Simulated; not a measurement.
# HSE06 against PBE: Kohn-Sham gap in amorphous ZrO2

Calculated with an electronic-structure code: Kohn-Sham DFT, HSE06, PAW (set soft_2), plane waves; cutoff 420 eV, Γ point, fermi-dirac smearing of 0.025 eV. The atoms of each member were relaxed first with PBE on the 1×1×1 mesh. First member, as built: 84 atoms (28 Zr, 56 O) placed at random at 4.47 g/cm³, melted at 5000 K for 10 ps at fixed volume with the Morse and Coulomb pair potential with partial charges (Pedone, Malavasi, Menziani, Cormack and Segre, J. Phys. Chem. B 110, 11780 (2006)). Quenched from 5000 K to 300 K at 50 K/ps and fixed volume, held 5 ps, then minimised at fixed cell. Last member, as built: 84 atoms (28 Zr, 56 O) placed at random at 5.36 g/cm³, melted at 5000 K for 10 ps at fixed volume with the Morse and Coulomb pair potential with partial charges (Pedone, Malavasi, Menziani, Cormack and Segre, J. Phys. Chem. B 110, 11780 (2006)). Quenched from 5000 K to 300 K at 50 K/ps and fixed volume, held 5 ps, then minimised at fixed cell. Each member is solved with PBE and with HSE06 on the same k-mesh and geometry; rows are sorted by gap, not by place in the series. The gap is that between the highest filled and the lowest empty Kohn-Sham level on the run's k-points.

| gap with PBE (eV) | gap with HSE06 (eV) | density (g/cm³) | formula |
| --- | --- | --- | --- |
| 3.427 | 4.924 | 5.356 | Zr28O56 |
| 3.438 | 4.918 | 4.888 | Zr28O56 |
| 3.530 | 5.090 | 5.2 | Zr28O56 |
| 3.576 | 5.088 | 5.044 | Zr28O56 |
| 3.670 | ? | ? | ? |
| 3.741 | 5.258 | 4.472 | Zr28O56 |

Task: Fit a straight line to the rows given and interpolate to the withheld row.

**Working.**

Take u as the gap with PBE and v as that with HSE06.

| u (eV) | v (eV) |
| --- | --- |
| 3.427 | 4.9237 |
| 3.4378 | 4.9184 |
| 3.5301 | 5.0901 |
| 3.576 | 5.0875 |
| 3.7411 | 5.2579 |

With n = 5: mean u = 3.54240, mean v = 5.05552, Σ(u − ū)² = 0.065020, Σ(u − ū)(v − v̄) = 0.070417. Slope b = 0.070417 / 0.065020 = 1.0830; intercept a = v̄ − b ū = 1.2191.

At u = 3.670, v = a + b u.

Prediction at 3.670: 5.194 eV. The run gave 5.188 eV, so the fit is high by 0.0057 eV (0.11 % of the value).

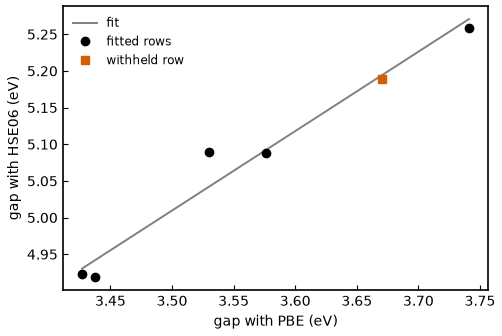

The fit, the rows that it rests on and the withheld row.

The slope is 1.08; over all rows the hybrid's shift lies between 1.48 and 1.56 eV. Among the rows given, the largest miss of the fit is at 3.530, by 0.048 eV (14 % of the range of the table).

Limits: One quenched sample a member. The mesh needn't hold the band edges. In these disordered cells defect or tail levels can set the gap, so it needn't be a band gap.

Wall times in the study that this comes from, which may hold more runs than are used here (ZrO2, 84 atoms), on shared hosts:

| run | level | k-mesh | cutoff | hardware | runs | wall time |
| --- | --- | --- | --- | --- | --- | --- |
| SCF | PBE | 1×1×1 | 420 eV | 4 threads of Arm Neoverse V1 | 2 | 16 to 22 s each |
| relaxation of atoms | PBE | 1×1×1 | 420 eV | 4 threads of Arm Neoverse V1 | 2 | 2.3 to 2.4 min each |
| SCF and DOS | PBE | 1×1×1 to 2×2×2 | 420 eV | 4 threads of Arm Neoverse V1 | 4 | 23 s to 4.3 min each |
| SCF and DOS | HSE06 | 1×1×1 | 420 eV | 4 threads of Arm Neoverse V1 | 2 | 6.4 to 7.4 min each |
| SCF and DOS | r2SCAN | 1×1×1 | 500 eV | 4 threads of Arm Neoverse V1 | 2 | 55 to 69 s each |
| SCF and DOS | PBEsol | 1×1×1 | 420 eV | 4 threads of Arm Neoverse V1 | 2 | 24 to 30 s each |
| SCF | PBE | 1×1×1 | 420 eV | 4 threads of Arm Neoverse V2 | 1 | 13 s |
| relaxation of atoms | PBE | 1×1×1 | 420 eV | 4 threads of Arm Neoverse V2 | 1 | 1.7 min |
| SCF and DOS | PBE | 1×1×1 to 2×2×2 | 420 eV | 4 threads of Arm Neoverse V2 | 2 | 19 s to 2.8 min each |
| SCF and DOS | HSE06 | 1×1×1 | 420 eV | 4 threads of Arm Neoverse V2 | 1 | 4.9 min |
| SCF and DOS | r2SCAN | 1×1×1 | 500 eV | 4 threads of Arm Neoverse V2 | 1 | 41 s |
| SCF and DOS | PBEsol | 1×1×1 | 420 eV | 4 threads of Arm Neoverse V2 | 1 | 19 s |
| SCF | PBE | 1×1×1 | 420 eV | 4 threads of AMD EPYC 9R14 (Zen 4) | 1 | 8 s |
| relaxation of atoms | PBE | 1×1×1 | 420 eV | 4 threads of AMD EPYC 9R14 (Zen 4) | 1 | 55 s |
| SCF and DOS | PBE | 1×1×1 to 2×2×2 | 420 eV | 4 threads of AMD EPYC 9R14 (Zen 4) | 2 | 12 s to 1.7 min each |
| SCF and DOS | HSE06 | 1×1×1 | 420 eV | 4 threads of AMD EPYC 9R14 (Zen 4) | 1 | 3.1 min |
| SCF and DOS | r2SCAN | 1×1×1 | 500 eV | 4 threads of AMD EPYC 9R14 (Zen 4) | 1 | 24 s |
| SCF and DOS | PBEsol | 1×1×1 | 420 eV | 4 threads of AMD EPYC 9R14 (Zen 4) | 1 | 11 s |
| SCF | PBE | 1×1×1 | 420 eV | 4 threads of Intel Xeon Platinum 8488C (Sapphire Rapids) | 1 | 8.9 s |
| relaxation of atoms | PBE | 1×1×1 | 420 eV | 4 threads of Intel Xeon Platinum 8488C (Sapphire Rapids) | 1 | 57 s |
| SCF and DOS | PBE | 1×1×1 to 2×2×2 | 420 eV | 4 threads of Intel Xeon Platinum 8488C (Sapphire Rapids) | 2 | 12 s to 1.7 min each |
| SCF and DOS | HSE06 | 1×1×1 | 420 eV | 4 threads of Intel Xeon Platinum 8488C (Sapphire Rapids) | 1 | 3.5 min |
| SCF and DOS | r2SCAN | 1×1×1 | 500 eV | 4 threads of Intel Xeon Platinum 8488C (Sapphire Rapids) | 1 | 29 s |
| SCF and DOS | PBEsol | 1×1×1 | 420 eV | 4 threads of Intel Xeon Platinum 8488C (Sapphire Rapids) | 1 | 13 s |
| SCF | PBE | 1×1×1 | 420 eV | 4 threads of Intel Xeon at 2.60GHz (Ice Lake) | 1 | 9.6 s |
| relaxation of atoms | PBE | 1×1×1 | 420 eV | 4 threads of Intel Xeon at 2.60GHz (Ice Lake) | 1 | 1.8 min |
| SCF and DOS | PBE | 1×1×1 to 2×2×2 | 420 eV | 4 threads of Intel Xeon at 2.60GHz (Ice Lake) | 2 | 13 s to 2.2 min each |
| SCF and DOS | HSE06 | 1×1×1 | 420 eV | 4 threads of Intel Xeon at 2.60GHz (Ice Lake) | 1 | 4 min |
| SCF and DOS | r2SCAN | 1×1×1 | 500 eV | 4 threads of Intel Xeon at 2.60GHz (Ice Lake) | 1 | 34 s |
| SCF and DOS | PBEsol | 1×1×1 | 420 eV | 4 threads of Intel Xeon at 2.60GHz (Ice Lake) | 1 | 14 s |

[Hosts, paths, dates, database ids (printed as entryN), source tags and the programs' standing remarks are cut or masked in the printed files.]
